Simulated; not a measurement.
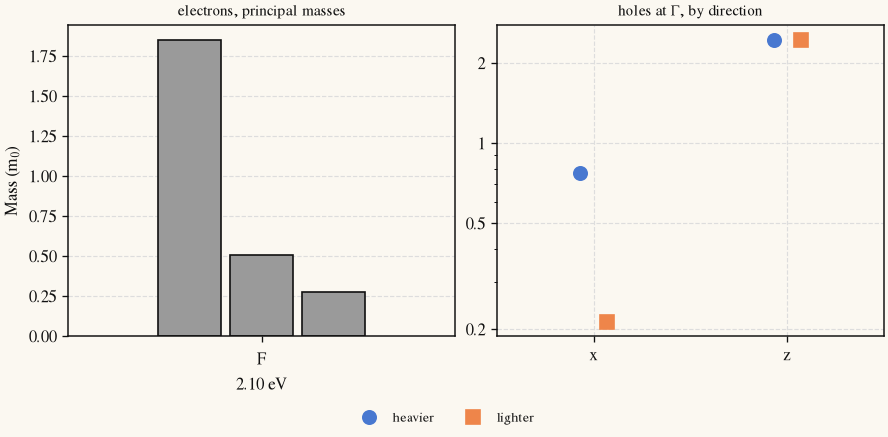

Effective masses at the band extrema of KLuS$_{2}$, space group R-3m (No. 166), 4 atoms in the primitive cell, in a cell relaxed beforehand (a = 3.910 Å, c = 21.697 Å (hexagonal axes)), in units of the free-electron mass, from finite differences of the levels. Left, the three principal masses of each conduction valley, with its energy above the valence top; right, the masses of the bands that meet at the valence top.

PBEsol, all-electron LAPW, no spin polarisation, no spin-orbit coupling, 6×6×6 k mesh, fixed occupations.

Q: What are the masses of the lowest valley?

A: It lies at F, 2.10 eV above the valence top, with principal masses 1.85, 0.505 and 0.278. Its 3 equivalent valleys give a density-of-states mass N^(2/3) (m1 m2 m3)^(1/3) = 1.33.

Q: How do the hole masses depend on direction?

A: Along x (in the plane) 0.772 and 0.213; along z (along c) 2.45 and 2.45.

Not shown: a further valence band at Γ, 0.355 eV under the top.

Spin-orbit coupling is left out, which matters for Lu. LDA, GGA and most meta-GGA functionals understate gaps. Semilocal functionals put the filled 4f levels of Lu too high. Without spin-orbit coupling the bands that meet at the top aren't the heavy and light holes of experiment. An understated gap makes light masses too light.

Run time: the run behind this (4 atoms in its input) needed 17 s on one thread of Intel Xeon 6975P-C (Granite Rapids), with a peak memory of 0.48 GiB. Command: `dft run input.yaml --threads 1 --pin off --max-ram 3072MiB --backend cpu --events-out ev --progress --plain --runs-dir out`. The host was shared with other jobs. The program was a development build.
